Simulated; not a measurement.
# Light absorbed by a sheet of Ga₂SeS

A sheet of Ga₂SeS, a = 3.734 Å in the plane. Its cell was built from a single layer of GaS, with the S of the upper face replaced by Se. The program computed the response with PBE, from independent transitions between the bands, on a mesh of 15 × 15 × 1 k-points, with Gaussian lines of 0.25 eV full width. The curve is for a free sheet in a vacuum, with light falling on it at a right angle.

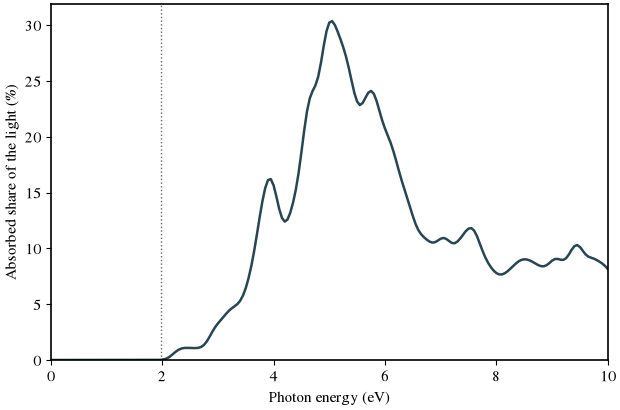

The dotted line marks the smallest vertical gap on the mesh, 1.99 eV. In the range drawn absorption is strongest at 5.0 eV, where the sheet takes up 30.4 % of the light. The first maximum lies at 3.9 eV with 16.2 %. At 3 eV it absorbs 3.3 %.

The attraction between electron and hole, which binds excitons especially strongly in sheets, is left out. Local fields are left out too. PBE as a rule gives too small a gap, which the missing attraction, strong in sheets, offsets in part. Whether the sheet is stable in this form isn't tested.

The run (SCF and optical response, PBE, Ga2SeS, 4 atoms, k-mesh 8×8×1, cutoff 420 eV, dense mesh 15×15×1) took 89 s on 4 threads of Intel Xeon Platinum 8559C (Emerald Rapids), shared host.
